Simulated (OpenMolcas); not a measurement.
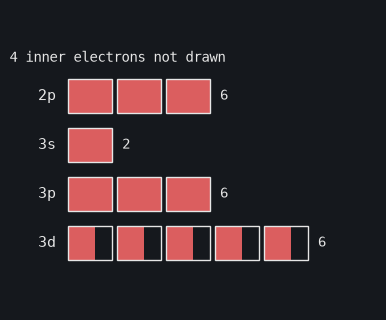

Fig. 1: The outer shells of the leading configuration of the lowest level: a box for each of the 2l + 1 orbitals, shaded by the share of the shell that is filled, with the electron count at the right.

Co³⁺: multiconfigurational calculation (part 1 of 2)

Co³⁺, among 6 point charges of −2 e at 1.7 Å, octahedron (Oh), whose field is part of the energies. Computed at this level: state-averaged CASSCF, active space 6 electrons in the shell 3d, basis ANO-RCC-VDZP, DKH2 scalar Hamiltonian, spin-orbit coupling by RASSI with atomic mean-field integrals (OpenMolcas).

### Output (extracts)
```
--- SEWARD ---
Basis set label: CO.ANO-RCC...5S4P2D1F.

      Electronic valence basis set:
      ------------------
      Associated Effective Charge  27.000000 au
      Associated Actual Charge     27.000000 au
      Nuclear Model: Point charge

      Shell  nPrim  nBasis  Cartesian Spherical Contaminant
         s      21       5        X
         p      15       4        X
         d      10       2                 X
         f       6       1                 X
                  Relativistic Douglas-Kroll-Hess integrals:
                    - DKH order of Hamiltonian: 2
                    - DKH order of Properties : 0
                  Atomic mean-field integrals
--- RASSCF ---
Wave function specifications:
      -----------------------------

      Number of closed shell electrons          18
      Number of electrons in active shells       6
      Max number of holes in RAS1 space          0
      Max nr of electrons in RAS3 space          0
      Number of inactive orbitals                9
      Number of active orbitals                  5
      Number of secondary orbitals              20
      Spin quantum number                      2.0
      State symmetry                             1
Orbital specifications:
      -----------------------

      Symmetry species                           1   2
                                                ag  au
      Frozen orbitals                            0   0
      Inactive orbitals                          3   6
      Active orbitals                            5   0
      RAS1 orbitals                              0   0
      RAS2 orbitals                              5   0
      RAS3 orbitals                              0   0
      Secondary orbitals                         7  13
      Deleted orbitals                           0   0
      Number of basis functions                 15  19
      Number of CSFs                             5
      Number of root(s) required                 5
      Iter CI   SX   CI       RASSCF       Energy    max ROT     max BLB   max BLB  Level Ln srch  Step   QN
          iter iter root      energy       change     param      element    value   shift minimum  type update
 Nr of preliminary CI iterations:   1
      Total energies have been shifted. Add                -1000.00 au
        1   1    5    0  -400.74850635    0.00E+00  -1.44E-01*   6  13 1  5.11E-01*  0.75   0.00    SX    NO
        2   1    6    0  -401.04542406   -2.97E-01* -1.77E-02    6  12 2  2.36E-01*  1.11   0.00    SX    NO
        3   1    5    0  -401.06174156   -1.63E-02*  1.09E-02    6  13 1  3.62E-02*  1.04   0.00    SX    NO
        4   1    5    0  -401.06290356   -1.16E-03*  2.25E-03    6  12 2  1.55E-02*  1.05   0.00    SX    NO
        5   1    4    0  -401.06303907   -1.36E-04* -9.60E-04    6  13 1  4.65E-03*  1.05   1.43    LS   YES
        6   1    5    0  -401.06305241   -1.33E-05* -1.26E-03    6  13 1  3.43E-03*  1.05   1.00    QN   YES
        7   1    4    0  -401.06306357   -1.12E-05*  1.40E-04    6  12 2 -4.88E-04*  1.05   1.03    QN   YES
        8   1    4    0  -401.06306395   -3.77E-07*  9.43E-05    5  12 1 -1.98E-04*  1.05   1.67    LS   YES
        9   1    4    0  -401.06306402   -7.30E-08*  1.83E-05    6  12 2  6.14E-05   1.05   1.00    QN   YES
       10   1    3    0  -401.06306403   -5.51E-09   2.92E-06    6   9 2  2.05E-05   1.05   1.15    QN   YES
      Convergence after 10 iterations
       11   1    3    0  -401.06306403   -2.62E-10   2.92E-06    4   7 2  4.08E-06   1.05   1.15    QN   YES
      Natural orbitals and occupation numbers for root  1
      sym 1:   1.000000   2.000000   1.000000   1.000000   1.000000
      Natural orbitals and occupation numbers for root  2
      sym 1:   1.000000   1.000000   1.000000   2.000000   1.000000
      Natural orbitals and occupation numbers for root  3
      sym 1:   2.000000   1.000000   1.000000   1.000000   1.000000
::    RASSCF root number  1 Total energy:  -1401.07755383
::    RASSCF root number  2 Total energy:  -1401.07755383
::    RASSCF root number  3 Total energy:  -1401.07755383
::    RASSCF root number  4 Total energy:  -1401.04132933
::    RASSCF root number  5 Total energy:  -1401.04132933
--- RASSCF ---
Wave function specifications:
      -----------------------------

      Number of closed shell electrons          18
      Number of electrons in active shells       6
      Max number of holes in RAS1 space          0
      Max nr of electrons in RAS3 space          0
      Number of inactive orbitals                9
      Number of active orbitals                  5
      Number of secondary orbitals              20
      Spin quantum number                      1.0
      State symmetry                             1
Orbital specifications:
      -----------------------

      Symmetry species                           1   2
                                                ag  au
      Frozen orbitals                            0   0
      Inactive orbitals                          3   6
      Active orbitals                            5   0
      RAS1 orbitals                              0   0
      RAS2 orbitals                              5   0
      RAS3 orbitals                              0   0
      Secondary orbitals                         7  13
      Deleted orbitals                           0   0
      Number of basis functions                 15  19
      Number of CSFs                            45
      Number of root(s) required                45
      Iter CI   SX   CI       RASSCF       Energy    max ROT     max BLB   max BLB  Level Ln srch  Step   QN
          iter iter root      energy       change     param      element    value   shift minimum  type update
 Nr of preliminary CI iterations:   1
      Total energies have been shifted. Add                -1000.00 au
        1   1    4    0  -400.88468722    0.00E+00  -6.63E-03    8  15 1 -2.21E-02*  1.05   0.00    SX    NO
        2   1    5    0  -400.88544770   -7.60E-04* -1.03E-03    4  12 2 -1.37E-02*  1.03   0.00    SX    NO
        3   1    4    0  -400.88551719   -6.95E-05*  5.04E-04    4  12 2 -2.05E-03*  1.03   0.00    SX    NO
        4   1    4    0  -400.88552513   -7.95E-06*  9.39E-05    4  12 2 -1.28E-03*  1.03   0.00    SX    NO
        5   1    4    0  -400.88552613   -9.98E-07* -4.91E-05    4  12 2 -3.33E-04*  1.03   1.52    LS   YES
        6   1    4    0  -400.88552626   -1.34E-07* -2.77E-05    4  12 2  1.60E-04*  1.03   1.00    QN   YES
        7   1    3    0  -400.88552628   -1.73E-08* -7.56E-06    8  15 1  2.85E-05   1.03   0.88    QN   YES
        8   1    3    0  -400.88552628   -7.02E-10  -3.15E-06    8  15 1  7.63E-06   1.03   1.22    QN   YES
      Convergence after  8 iterations
        9   1    3    0  -400.88552628   -7.62E-11  -3.15E-06    4  11 1 -1.29E-06   1.03   1.22    QN   YES
      Natural orbitals and occupation numbers for root  1
      sym 1:   1.892794   0.109665   1.892545   1.062626   1.042370
      Natural orbitals and occupation numbers for root  2
      sym 1:   1.896608   0.264962   1.198120   1.757055   0.883255
      Natural orbitals and occupation numbers for root  3
      sym 1:   1.197884   0.883521   1.757287   1.896603   0.264704
::    RASSCF root number  1 Total energy:  -1400.97861846
::    RASSCF root number  2 Total energy:  -1400.97861846
::    RASSCF root number  3 Total energy:  -1400.97861846
::    RASSCF root number  4 Total energy:  -1400.96533524
::    RASSCF root number  5 Total energy:  -1400.96533524
::    RASSCF root number  6 Total energy:  -1400.96533524
::    RASSCF root number  7 Total energy:  -1400.95464545
::    RASSCF root number  8 Total energy:  -1400.95464545
::    RASSCF root number  9 Total energy:  -1400.95464545
::    RASSCF root number 10 Total energy:  -1400.94248612
::    RASSCF root number 11 Total energy:  -1400.94248612
::    RASSCF root number 12 Total energy:  -1400.93858239
::    RASSCF root number 13 Total energy:  -1400.93858239
::    RASSCF root number 14 Total energy:  -1400.93858239
::    RASSCF root number 15 Total energy:  -1400.93695010
::    RASSCF root number 16 Total energy:  -1400.93695010
::    RASSCF root number 17 Total energy:  -1400.93695010
::    RASSCF root number 18 Total energy:  -1400.92036704
::    RASSCF root number 19 Total energy:  -1400.91955148
::    RASSCF root number 20 Total energy:  -1400.91955148
::    RASSCF root number 21 Total energy:  -1400.91955148
::    RASSCF root number 22 Total energy:  -1400.91714884
::    RASSCF root number 23 Total energy:  -1400.91714884
::    RASSCF root number 24 Total energy:  -1400.91714884
::    RASSCF root number 25 Total energy:  -1400.91042949
::    RASSCF root number 26 Total energy:  -1400.91042949
::    RASSCF root number 27 Total energy:  -1400.89852836
::    RASSCF root number 28 Total energy:  -1400.88746251
::    RASSCF root number 29 Total energy:  -1400.88746251
::    RASSCF root number 30 Total energy:  -1400.88746251
--- RASSCF ---
Wave function specifications:
      -----------------------------

      Number of closed shell electrons          18
      Number of electrons in active shells       6
      Max number of holes in RAS1 space          0
      Max nr of electrons in RAS3 space          0
      Number of inactive orbitals                9
      Number of active orbitals                  5
      Number of secondary orbitals              20
      Spin quantum number                      0.0
      State symmetry                             1
Orbital specifications:
      -----------------------

      Symmetry species                           1   2
                                                ag  au
      Frozen orbitals                            0   0
      Inactive orbitals                          3   6
      Active orbitals                            5   0
      RAS1 orbitals                              0   0
      RAS2 orbitals                              5   0
      RAS3 orbitals                              0   0
      Secondary orbitals                         7  13
      Deleted orbitals                           0   0
      Number of basis functions                 15  19
      Number of CSFs                            50
      Number of root(s) required                50
      Iter CI   SX   CI       RASSCF       Energy    max ROT     max BLB   max BLB  Level Ln srch  Step   QN
          iter iter root      energy       change     param      element    value   shift minimum  type update
 Nr of preliminary CI iterations:   1
      Total energies have been shifted. Add                -1000.00 au
        1   1    3    0  -400.79717609    0.00E+00  -2.73E-03    5  13 1 -8.66E-03*  1.03   0.00    SX    NO
        2   1    5    0  -400.79736537   -1.89E-04*  5.20E-04    4  12 2 -6.95E-03*  1.02   0.00    SX    NO
        3   1    4    0  -400.79738257   -1.72E-05*  2.24E-04    4  12 2 -9.40E-04*  1.02   0.00    SX    NO
        4   1    5    0  -400.79738447   -1.91E-06*  4.68E-05    4  12 2 -6.34E-04*  1.02   0.00    SX    NO
        5   1    5    0  -400.79738471   -2.33E-07*  2.32E-05    4  12 2 -1.55E-04*  1.02   1.50    LS   YES
        6   1    5    0  -400.79738474   -2.88E-08* -1.68E-05    6  11 2  8.27E-05   1.02   1.00    QN   YES
        7   1    5    0  -400.79738474   -5.36E-09   1.15E-05    5  13 1  1.04E-05   1.02   0.88    QN   YES
      Convergence after  7 iterations
        8   1    5    0  -400.79738474   -5.45E-10   1.15E-05    5  10 1 -1.22E-05   1.02   0.88    QN   YES
      Natural orbitals and occupation numbers for root  1
      sym 1:   1.930662   1.930662   1.930662   0.104006   0.104007
      Natural orbitals and occupation numbers for root  2
      sym 1:   1.952986   0.091138   1.952986   1.001774   1.001116
      Natural orbitals and occupation numbers for root  3
      sym 1:   1.746544   0.284761   1.208216   1.953450   0.807029
::    RASSCF root number  1 Total energy:  -1400.94636792
::    RASSCF root number  2 Total energy:  -1400.92526137
::    RASSCF root number  3 Total energy:  -1400.92526137
::    RASSCF root number  4 Total energy:  -1400.92526137
::    RASSCF root number  5 Total energy:  -1400.90478807
::    RASSCF root number  6 Total energy:  -1400.90478807
::    RASSCF root number  7 Total energy:  -1400.90478807
::    RASSCF root number  8 Total energy:  -1400.89355596
::    RASSCF root number  9 Total energy:  -1400.89355594
::    RASSCF root number 10 Total energy:  -1400.88903947
::    RASSCF root number 11 Total energy:  -1400.88080363
::    RASSCF root number 12 Total energy:  -1400.88080363
::    RASSCF root number 13 Total energy:  -1400.88080359
::    RASSCF root number 14 Total energy:  -1400.87924497
::    RASSCF root number 15 Total energy:  -1400.87893694
::    RASSCF root number 16 Total energy:  -1400.87893689
::    RASSCF root number 17 Total energy:  -1400.87893689
::    RASSCF root number 18 Total energy:  -1400.86291819
::    RASSCF root number 19 Total energy:  -1400.86291818
::    RASSCF root number 20 Total energy:  -1400.85633324
::    RASSCF root number 21 Total energy:  -1400.85633323
::    RASSCF root number 22 Total energy:  -1400.85633323
::    RASSCF root number 23 Total energy:  -1400.84537742
::    RASSCF root number 24 Total energy:  -1400.84537742
::    RASSCF root number 25 Total energy:  -1400.84537739
::    RASSCF root number 26 Total energy:  -1400.83589246
::    RASSCF root number 27 Total energy:  -1400.81610529
::    RASSCF root number 28 Total energy:  -1400.81610528
::    RASSCF root number 29 Total energy:  -1400.80328757
::    RASSCF root number 30 Total energy:  -1400.79448148
```

(Continued in part 2.) Outcome of the run: converged.

Cost: the OpenMolcas run behind this took 21 s on one thread of Arm Neoverse V2. Launch command: `OMP_NUM_THREADS=1 MOLCAS_MEM=1689 MOLCAS_PROJECT=a pymolcas a.inp > a.log`. The host was shared with other jobs.
